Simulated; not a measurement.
## LiPb with a Pb vacancy: spectral function in the small cell's zone

How much of the parent's band structure survives the defect in LiPb with a Pb vacancy? Spin–orbit coupling is left out of the bands throughout.

Program: an electronic-structure code. Level of theory: DFT, PBEsol, plane-wave PAW, default files, scalar-relativistic. Results are calculated unless marked as measured.

## Step 1: The host crystal

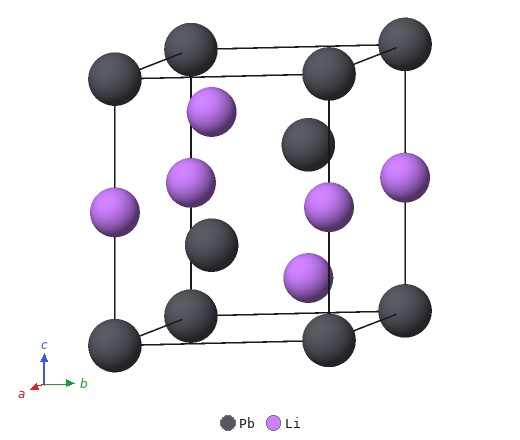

The cell as given, slightly off an axis (lead dark grey, lithium purple). This picture shows the conventional cell, with its axes. Some periodic images of atoms are drawn too.

## Step 2: The host crystal

The perfect host is the reference for the supercell.

Contents of input.yaml:

```yaml
crystal:
  lattice:
    - [2.4935, 1.4396228962, 2.0626666667]
    - [-2.4935, 1.4396228962, 2.0626666667]
    - [0.0, -2.8792457924, 2.0626666667]
  atoms:
    - { symbol: Pb, position: [0.0, 0.0, 0.0] }
    - { symbol: Li, position: [0.5, 0.5, 0.5] }
kpoints:
  mp_grid: { grid: [6, 6, 6] }
scf:
  occupations: { method: fermi_dirac, width: 0.05 }
  n_extra_bands: 4
hamiltonian:
  xc: pbesol
  pseudopotentials: { kind: paw }
output:
  forces: true
  stress: true
```

On the command line:

```
$ dft run input.yaml --threads 4 --pin off --max-ram 12288MiB --backend cpu --events-out ev --progress --plain --runs-dir out
```

Numbers of over 12 decimals in the logs are rounded to 6 here.

The program printed:

```text
scf.n_extra_bands = 4 over 9 filled bands (N_el = 17.0): the run solves 13 bands
Engine: dft, x86_64-unknown-linux-gnu
Pseudopotentials: kind: paw
Pseudopotential: Pb, paw, valence charge 14, recommended cutoff 420 eV (normal), Pb.paw
Pseudopotential: Li, paw, valence charge 3, recommended cutoff 420 eV (normal), Li.paw
Functional definition: PBEsol
  exchange = pbesol_x
  correlation = pbesol_c
Crystal: 2 atoms, lattice volume = 44.426 Å³
Basis set: ecut = 420 eV, 871 PW (Γ), exchange–correlation on 48×48×48 points (8 copies of the dense FFT grid, shifted against one another)
Bands: 13, of which v1, the nominal top of the filled ones, is band 9 counted from 1 (8 counted from 0)
Symmetry: 12 space group operations
Space group: R-3m (ITA 166), of the structure as read, at distance tolerance 3.5e-5 Å
k-points: 32 of 216
Non-local potential: Pb, projectors of the file, l = 0: 2, l = 1: 2, l = 2: 2, l = 3: 2
Non-local potential: Li, projectors of the file, l = 0: 3, l = 1: 2, l = 2: 1
PAW form: soft (Blöchl's): semilocal exchange-correlation on the pseudo side does not see the compensation charge
PAW frozen core: Pb, regenerated for the run's functional, and the local potential with it (the file was generated under x = pbe(κ = 0.804, μ = 0.219515), c = pbe(β = 0.066725))
PAW one-centre angular grid: Pb, 590 points (default); XC on 64 Gauss nodes
PAW one-centre angular grid: Li, 110 points (default); XC on 64 Gauss nodes
Initial density: superposition of atomic densities (neutral atoms: chi_scale 0, normalization atom), corrected by the library's trained network
Initial wavefunctions: pseudopotential atomic-orbital guess
Functional: x = pbesol(κ = 0.804, μ = 0.123457), c = pbesol(β = 0.046)
SCF iter   1: F=—  HF=-11958.559151 eV  |F-HF|=—  |Δ(HF+E_count)|=         —  Δρ=2.08e-3  dr2=1.34e-3  ethr=1.77e-3  ⟨swp⟩=6.2  Hψ=2400  notcnv=0
preconditioner: auto → none  [metal: Δε(μ)=0.055 eV  Ē_g=17.722 eV  σ=0.050 eV  W_gap=0.25  n_scr=6 (ndim 8)  ℏωp=21.6 eV  f_vac=0.000  D(μ)=1.15/eV (n_scr^D=6)  sad-step TF]
SCF iter   2: F=—  HF=-11958.557634 eV  |F-HF|=—  |Δ(HF+E_count)|=   1.52e-3  Δρ=1.13e-3  dr2=4.63e-4  ethr=7.87e-6  ⟨swp⟩=2.5  Hψ=945  notcnv=0
SCF iter   3: F=—  HF=-11958.557448 eV  |F-HF|=—  |Δ(HF+E_count)|=   1.86e-4  Δρ=5.45e-4  dr2=1.89e-4  ethr=2.73e-6  ⟨swp⟩=2.0  Hψ=683  notcnv=0
SCF iter   4: F=—  HF=-11958.557362 eV  |F-HF|=—  |Δ(HF+E_count)|=   8.59e-5  Δρ=1.33e-4  dr2=1.53e-5  ethr=1.11e-6  ⟨swp⟩=2.1  Hψ=608  notcnv=0
SCF iter   5: F=—  HF=-11958.557353 eV  |F-HF|=—  |Δ(HF+E_count)|=   9.37e-6  Δρ=3.97e-5  dr2=1.56e-6  ethr=8.98e-8  ⟨swp⟩=2.0  Hψ=656  notcnv=0
SCF iter   6: F=—  HF=-11958.557352 eV  |F-HF|=—  |Δ(HF+E_count)|=   5.64e-7  Δρ=1.67e-5  dr2=2.70e-7  ethr=9.19e-9  ⟨swp⟩=2.2  Hψ=655  notcnv=0
SCF iter   7: F=-11958.557352 eV  HF=-11958.557352 eV  |F-HF|=1.81e-8  |Δ(HF+E_count)|=   1.15e-7  Δρ=4.18e-6  dr2=1.79e-8  ethr=5.88e-10  ⟨swp⟩=4.6  Hψ=1282  notcnv=0
SCF 1 converged in 7 iterations: F = -11958.557352 eV  dr2 = 1.79e-8
  greatest PAW one-centre occupation: 0.999 electrons in one spin orbital (limit 2), on the Li atom at site 1 (counted from 0), in its partial waves of l = 0
SCF converged after 7 iterations
Free energy (F): -11958.557352 eV
Harris-Foulkes:  -11958.557352 eV  (|F-HF|=1.81e-8)
Internal energy: -11958.548750 eV  (E = F + TS)
E sigma→0 (E₀):  -11958.553051 eV
Entropy (-TS):   -0.008602 eV (-4.301 meV/atom)
Fermi energy:    8.303611 eV
--- Per-component energies (eV) ---
  E_band       = -143.667129
  E_kinetic    = 312.052624
  E_local      = -1249.022931  (includes V_loc(G=0)·N_el)
  E_nonlocal   = 318.309805
  E_hartree    = 485.507330
  E_xc         = -229.386730
  E_vxc        = -146.343111  (∫ρ·V_xc dr)
  E_paw        = -10276.727714  (= ΣΔE_a)
  E_vpaw       = -349.683189  (= ΣTr[D̂ρ^β])
  E_aug_tail   = 0.000062  (compensation charges beyond the density's cutoff)
  E_ewald      = -1319.343312
  E_core_change = 0.062117  (= ΣΔE_core)
  E_smearing   = -0.008602  (= −TS)
  E_closure    = -0.000000  (closes the sum)
  Σ components = -11958.557352   (vs F -11958.557352, Δ=0.00e0)
--- Forces (eV/Å), atoms counted from 1 ---
  atom   1  Pb     0.00000000     0.00000000     0.00000000
  atom   2  Li    -0.00000000     0.00000000     0.00000000
  max |Σ_I F_I| component: 6.57e-32 eV/Å
--- Stress (GPa, compression-positive) ---
       -0.960060       0.000000       0.000000
        0.000000      -0.960060       0.000000
        0.000000       0.000000      -1.429271
  P = ⅓ Tr σ = -1.1165 GPa (-11.165 kbar)
```

Wall time 0.28 s (4 threads of AMD EPYC 9R45 (Zen 5), shared host); peak memory 0.35 GiB; 0.59 s of CPU time.

In the SCF lines HF is the Harris–Foulkes energy and dr2 the Hartree energy of the density residual, in eV; the loop may stop once dr2 is under the threshold and the program's other checks hold. Hψ counts applications of the Hamiltonian.

This step gave:

```yaml
free_energy: -11958.5574 eV
energy_at_zero_smearing: -11958.5531 eV
smearing_term_ts: 0.008602 eV
fermi_energy: 8.304 eV
symmetry_operations: 12
pressure: -1.116 GPa
```

The run ends at a pressure of -1.12 GPa.

## Step 3: Relaxing the atoms

System of this step: Li8Pb7. The cell holds 15 atoms: 7 Pb and 8 Li. Cell: a = 7.084 Å, b = 7.892 Å, c = 7.892 Å, α = 66.6°, β = 90.2°, γ = 116.2°. It derives from LiPb. How the cell was made: vacancy; removed: Pb. Nearest the centre at fractional (0.625, 0.250, 0.500): Li10 at 3.06 Å, Li9 at 3.06 Å, Li13 at 3.06 Å, Li11 at 3.06 Å, Li8 at 3.06 Å, Li14 at 3.06 Å, Li12 at 3.09 Å, Li15 at 3.09 Å.

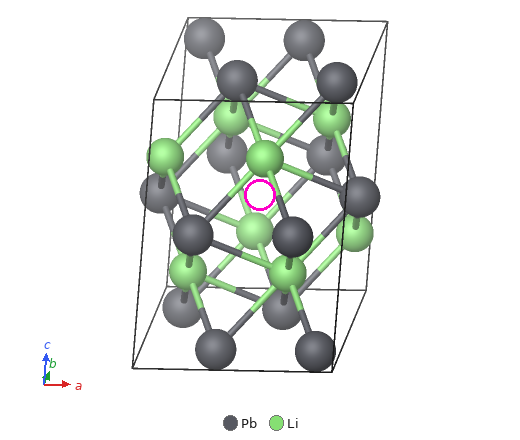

The cell of this step (lead dark grey, lithium green). A ring marks the centre wherever it is empty. Some periodic images of atoms are drawn too.

Atoms near a foreign or missing neighbour move off the ideal sites, so they are relaxed first.

Contents of input.yaml:

```yaml
crystal:
  lattice:
    - [4.987, 2.8792457924, 4.1253333334]
    - [-2.4935, -7.198114481, 2.0626666667]
    - [4.987, -5.7584915848, -2.0626666667]
  atoms:
    - { symbol: Pb, position: [0.125, 0.25, 0.5] }
    - { symbol: Pb, position: [0.375, 0.75, 0.5] }
    - { symbol: Pb, position: [0.0, 0.0, 0.0] }
    - { symbol: Pb, position: [0.25, 0.5, 0.0] }
    - { symbol: Pb, position: [0.875, 0.75, 0.5] }
    - { symbol: Pb, position: [0.5, 0.0, 0.0] }
    - { symbol: Pb, position: [0.75, 0.5, 0.0] }
    - { symbol: Li, position: [0.5625, 0.625, 0.25] }
    - { symbol: Li, position: [0.8125, 0.125, 0.25] }
    - { symbol: Li, position: [0.4375, 0.375, 0.75] }
    - { symbol: Li, position: [0.6875, 0.875, 0.75] }
    - { symbol: Li, position: [0.0625, 0.625, 0.25] }
    - { symbol: Li, position: [0.3125, 0.125, 0.25] }
    - { symbol: Li, position: [0.9375, 0.375, 0.75] }
    - { symbol: Li, position: [0.1875, 0.875, 0.75] }
kpoints:
  mp_grid: { grid: [6, 6, 4] }
scf:
  occupations: { method: fermi_dirac, width: 0.05 }
  n_extra_bands: 17
hamiltonian:
  xc: pbesol
  pseudopotentials: { kind: paw }
output:
  forces: true
relax:
  f_tol: 0.04
  max_steps: 40
```

The program printed:

```text
[...]
Crystal: 15 atoms, lattice volume = 355.409 Å³
Basis set: ecut = 420 eV, 6953 PW (Γ), exchange–correlation on 96×108×108 points (8 copies of the dense FFT grid, shifted against one another)
Bands: 78, of which v1, the nominal top of the filled ones, is band 61 counted from 1 (60 counted from 0)
Symmetry: 2 space group operations
[...]
k-points: 76 of 144
[...]
SCF iter   1: F=—  HF=-83912.417909 eV  |F-HF|=—  |Δ(HF+E_count)|=         —  Δρ=2.15e-3  dr2=4.17e-2  ethr=1.77e-3  ⟨swp⟩=8.4  Hψ=30534  notcnv=0  defer=247
[...]
SCF iter   6: F=-83912.406537 eV  HF=-83912.406537 eV  |F-HF|=1.41e-8  |Δ(HF+E_count)|=   4.54e-7  Δρ=3.54e-6  dr2=4.29e-8  ethr=1.46e-9  ⟨swp⟩=1.0  Hψ=15667  notcnv=0
SCF 1 converged in 6 iterations: F = -83912.406537 eV  dr2 = 4.29e-8
[...]
relax step   1: F+E_penalty+E_count = -83912.40653667 eV  Δ(F+E_penalty+E_count) = +0.000e0 eV  max|allowed force component| = 1.778e-1 eV/Å  Δτ_max = 0.0000 Å  (6 SCF iters, dr2 threshold 4.00e-5 eV, accepted)
[...]
iter 1 solved again at ethr=3.79e-4 eV; its pass at ethr=3.10e-3 eV (dr2=4.63e-1 eV) is discarded
[...]
SCF iter   8: F=-83912.574522 eV  HF=-83912.574522 eV  |F-HF|=5.32e-8  |Δ(HF+E_count)|=   7.57e-7  Δρ=5.46e-6  dr2=1.95e-7  ethr=1.62e-9  ⟨swp⟩=4.0  Hψ=16478  notcnv=0
SCF 2 converged in 8 iterations: F = -83912.574522 eV  dr2 = 1.95e-7
[...]
relax step   2: F+E_penalty+E_count = -83912.57452242 eV  Δ(F+E_penalty+E_count) = -1.680e-1 eV  max|allowed force component| = 1.054e-1 eV/Å  Δτ_max = 0.1944 Å  (8 SCF iters, dr2 threshold 1.98e-6 eV, accepted)
SCF iter   1: F=—  HF=-83912.646041 eV  |F-HF|=—  |Δ(HF+E_count)|=         —  Δρ=4.36e-3  dr2=1.64e-1  ethr=1.33e-3  ⟨swp⟩=4.5  Hψ=12029  notcnv=0  defer=577
[...]
SCF iter   8: F=-83912.606827 eV  HF=-83912.606827 eV  |F-HF|=1.48e-9  |Δ(HF+E_count)|=   2.79e-7  Δρ=3.66e-6  dr2=6.97e-8  ethr=8.20e-11  ⟨swp⟩=3.8  Hψ=21307  notcnv=0
SCF 3 converged in 8 iterations: F = -83912.606827 eV  dr2 = 6.97e-8
relax step   3: F+E_penalty+E_count = -83912.60682714 eV  Δ(F+E_penalty+E_count) = -3.230e-2 eV  max|allowed force component| = 2.436e-2 eV/Å  Δτ_max = 0.1035 Å  (8 SCF iters, accepted)
NSCF: frozen V_eff on 76 k-points
the band table was solved once a step of the walk had ended and its energy, with any forces and stress, was formed, with the checks that follow a solve (29978 applications of the Hamiltonian). They found nothing against the state; the energy, forces and stress were not computed again (output.eigenvalues in the input reference)
SCF converged after 8 iterations
Free energy (F): -83912.606827 eV
[...]
Internal energy: -83912.578258 eV  (E = F + TS)
E sigma→0 (E₀):  -83912.592543 eV
Entropy (-TS):   -0.028569 eV (-1.905 meV/atom)
Fermi energy:    6.856760 eV
[...]
--- Forces (eV/Å), atoms counted from 1 ---
  atom   1  Pb     0.00000000     0.00000000     0.00000000
  atom   2  Pb     0.00882087    -0.01530276     0.00409460
  atom   3  Pb     0.00369170     0.00533656    -0.00362567
  atom   4  Pb    -0.00369170    -0.00533656     0.00362567
  atom   5  Pb    -0.00882087     0.01530276    -0.00409460
  atom   6  Pb    -0.02436383     0.01905144     0.01787172
  atom   7  Pb     0.02436383    -0.01905144    -0.01787172
  atom   8  Li    -0.00995697    -0.00400810     0.01083352
  atom   9  Li    -0.02023512     0.00602371    -0.00022780
  atom  10  Li     0.02023512    -0.00602371     0.00022780
  atom  11  Li     0.00995697     0.00400810    -0.01083352
  atom  12  Li    -0.00797006    -0.00337311     0.01362393
  atom  13  Li    -0.00327394     0.01683463     0.01197536
  atom  14  Li     0.00327394    -0.01683463    -0.01197536
  atom  15  Li     0.00797006     0.00337311    -0.01362393
  max |Σ_I F_I| component: 8.67e-19 eV/Å
--- Band table (eV; the first three rows and the last of 76) ---
  k-point 0: bands = [... 57 lower, 5.7540, 6.1752, 6.3845, 7.1410, 7.7328, 7.9749, 8.2440, 9.0086, ... 13 higher]
  k-point 1: bands = [... 57 lower, 5.6089, 5.8483, 6.0539, 7.5100, 7.6605, 7.9879, 8.4163, 8.8464, ... 13 higher]
  k-point 2: bands = [... 57 lower, 5.5822, 5.7110, 5.7766, 6.6634, 7.4242, 7.7522, 8.0990, 9.0978, ... 13 higher]
  k-point 75: bands = [... 57 lower, 6.0044, 6.3182, 6.3306, 6.4868, 6.6706, 6.7858, 7.3972, 7.9645, ... 13 higher]
--- Relaxed structure (3 steps of the walk, 3 accepted, 0 SCFs on fresh bases) ---
  F+E_penalty+E_count = -83912.60682714 eV   max|allowed force component| = 2.436e-2 eV/Å
  atoms:
    - { symbol: Pb, position: [0.125000, 0.25, 0.5] }
    - { symbol: Pb, position: [0.370836, 0.740086, 0.493546] }
    - { symbol: Pb, position: [0.00132741, 0.00374875, 0.00273458] }
    - { symbol: Pb, position: [0.248673, 0.496251, -0.00273458] }
    - { symbol: Pb, position: [0.879164, 0.759914, 0.506454] }
    - { symbol: Pb, position: [0.490432, -0.019561, 0.031187] }
    - { symbol: Pb, position: [0.759568, 0.519561, -0.031187] }
    - { symbol: Li, position: [0.567721, 0.595307, 0.267252] }
    - { symbol: Li, position: [0.805402, 0.137776, 0.266398] }
    - { symbol: Li, position: [0.444598, 0.362224, 0.733602] }
    - { symbol: Li, position: [0.682279, 0.904693, 0.732748] }
    - { symbol: Li, position: [0.030750, 0.598551, 0.265337] }
    - { symbol: Li, position: [0.330685, 0.135771, 0.267271] }
    - { symbol: Li, position: [0.919315, 0.364229, 0.732729] }
    - { symbol: Li, position: [0.219250, 0.901449, 0.734663] }
```

Elapsed: 29 s, on 4 threads; peak memory 2 GiB; 1.9 min of CPU time.

The steps of the relaxation:

```
step  energy less that of the first step (eV)  largest force component (eV/Å)
   1                                   0.0000                          0.1778
   2                                  -0.1680                          0.1054
   3                                  -0.2003                          0.0244
```

The run keeps the 2 symmetry operations that it works with, so distortions that break them were not tested.

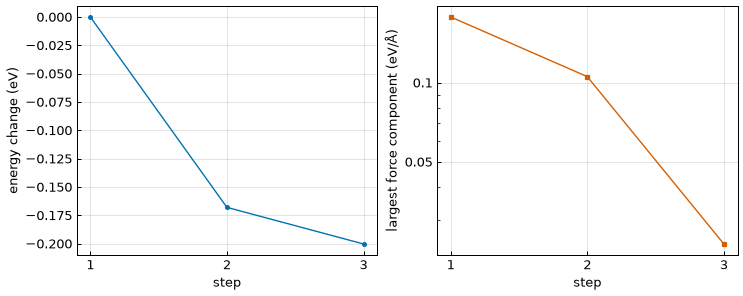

Energy and largest force along the relaxation.

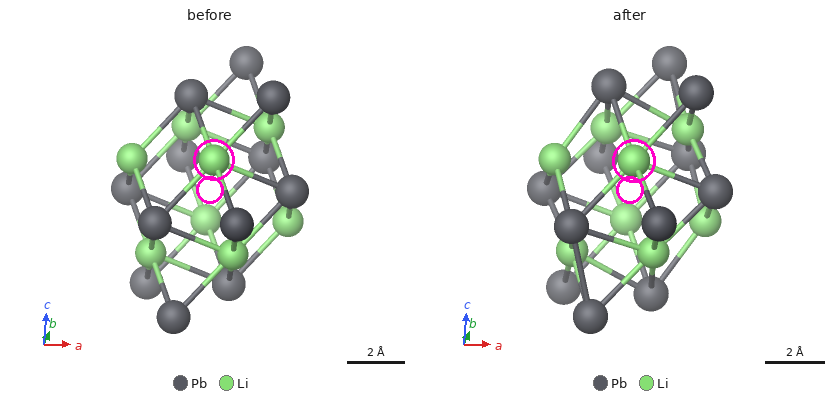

Before and after: the atoms that start within 5 Å of the centre. Li11, which moves most, is ringed if it is among them. A ring with no atom in it marks the empty centre.

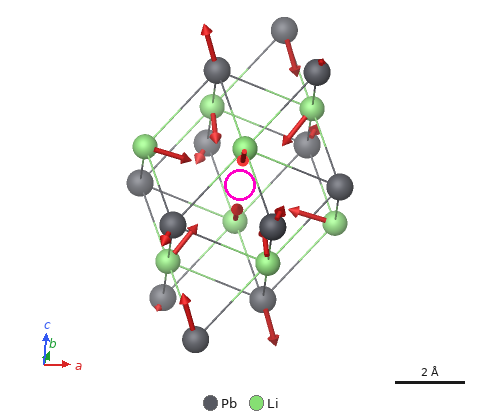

Displacements in the relaxation near the centre, exaggerated; the longest in the cell stands for 0.24 Å. A ring marks the centre wherever it is empty.

The atoms that moved most (Å):

| atom | dx | dy | dz | length |
| --- | --- | --- | --- | --- |
| Li11 | -0.186 | -0.129 | 0.075 | 0.239 |
| Li8 | 0.186 | 0.129 | -0.075 | 0.239 |
| Pb7 | -0.157 | 0.066 | 0.144 | 0.223 |
| Pb6 | 0.157 | -0.066 | -0.144 | 0.223 |
| Li12 | -0.016 | 0.011 | -0.217 | 0.218 |
| Li15 | 0.016 | -0.011 | 0.217 | 0.218 |
| Li9 | 0.015 | -0.207 | -0.037 | 0.211 |
| Li10 | -0.015 | 0.207 | 0.037 | 0.211 |

Numbers from this step:

```
free energy             : -83912.6068 eV
energy at zero smearing : -83912.5925 eV
smearing term TS        : 0.02857 eV
Fermi energy            : 6.857 eV
symmetry operations     : 2
```

The relaxation ends 13 meV an atom lower, with a largest force component of 0.024 eV/Å.

(Part 1 of 2 ends here.)

[Logs are printed without paths, hosts, clocks, repeated set-up lines and the standing remarks that a program may print on its own settings, such as how far it seeks lower states.]

[Hosts, paths, dates, database ids (printed as entryN), source tags and the programs' standing remarks are cut or masked in the printed files.]

[Maps of the electrostatic potential energy from the program leave out the sawtooth potential of an applied field or a dipole correction, so their vacuum need not be flat; work functions include it.]
